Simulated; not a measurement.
# BAs: the best doping with electrons

BAs, cubic, space group F4̄3m (No. 216), with a = 4.809 Å, at 300 K. The bands were computed in the unnamed code with PBE on 24 × 24 × 24 k-points. The Boltzmann equation is solved for rigid bands with a constant relaxation time τ. The cell was relaxed with the same functional.

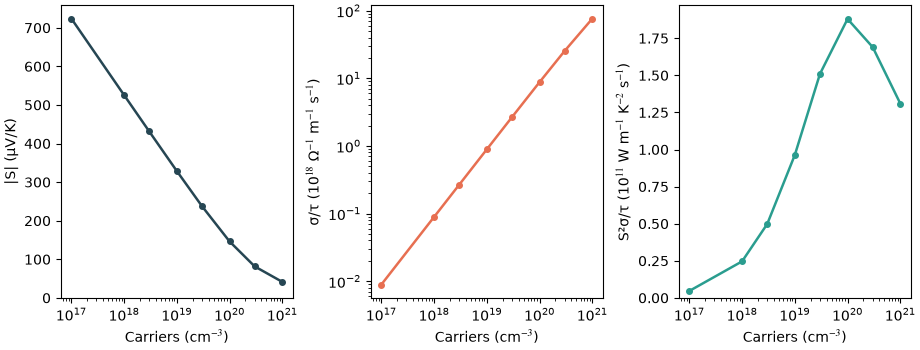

|S| falls with doping while the conductivity rises, so their combination S²σ has a best doping. Of the dopings shown, 10²⁰ cm⁻³ gives the largest S²σ/τ, 1.88 × 10¹¹ W m⁻¹ K⁻² s⁻¹, with |S| = 146 µV/K. To turn this into a power factor one needs τ, which these bands don't give: with τ = 10 fs it would be 19 µW cm⁻¹ K⁻². Dopants may not dissolve in such amounts. The runs have no spin–orbit coupling.

Wall times in the study that this comes from, which may hold more runs than are used here (unnamed code, PBE, BAs, 2 atoms, cutoff 420 eV), all on 2 threads of AMD EPYC 9R45 (Zen 5), shared host:

| run | k-mesh | dense mesh | runs | wall time |
| --- | --- | --- | --- | --- |
| SCF | 6×6×6 | – | 1 | 0.22 s |
| cell relaxation | 10×10×10 | – | 2 | 1.6 to 1.8 s each |
| SCF, dense-mesh levels and bands, from a saved state | 10×10×10 | 24×24×24 | 1 | 2.2 s |
| SCF and states at listed k-points, from a saved state | 10×10×10 | – | 3 | 0.54 to 0.83 s each |
